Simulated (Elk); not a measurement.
Consider Ta (slab).

```xyz
5
Lattice="2.9840 0.0000 0.0000 -1.4920 2.5842 0.0000 0.0000 0.0000 24.7457" Properties=species:S:1:pos:R:3 pbc="T T T"
Ta    1.4920    0.8614    7.4999
Ta    0.0000    1.7228    9.9364
Ta    0.0000    0.0000   12.3728
Ta    1.4920    0.8614   14.8093
Ta    0.0000    1.7228   17.2458
```

Method: Kohn-Sham DFT of a periodic cell, PBE, APW+lo (Elk 11.2.3 (patched build)).

### What can the converged electron density and electron localisation function tell about the bonding?

Ta–Ta (2.98 Å): ρ at the midpoint is about 0.28 e/Å³; the ELF is about 0.30 at the midpoint.

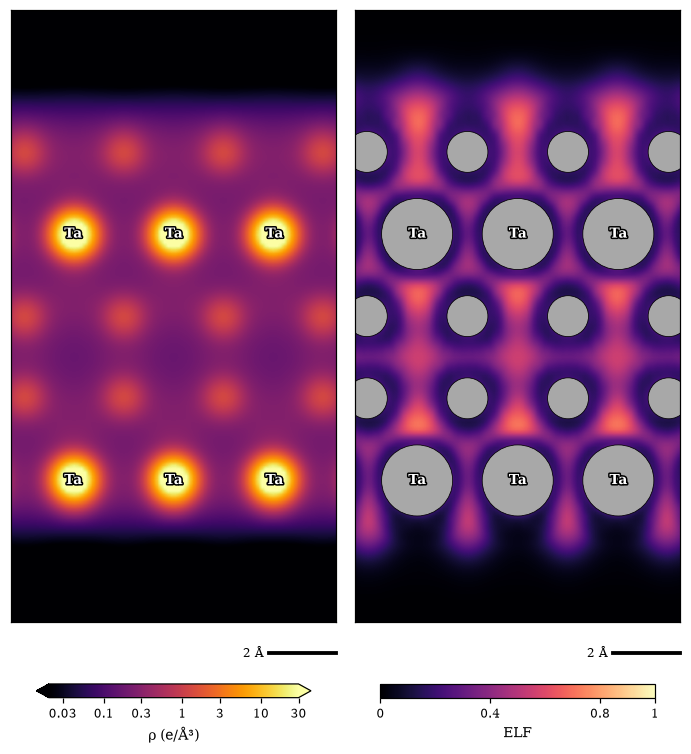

Computed electron density and electron localisation function on the (11̄0) plane of the calculation cell, a cut from vacuum to vacuum, in this order. Grey discs cover the atomic cores in the ELF map. Atoms just off the plane (Ta, 0.9 Å away) can leave unmarked features too.

The calculation treats all electrons.

Timing: the PBE single point behind this (5 atoms in its input) took 44 s on 8 threads of Arm Neoverse V2. The command was `OMP_NUM_THREADS=8 elk`. The host was shared with other jobs.
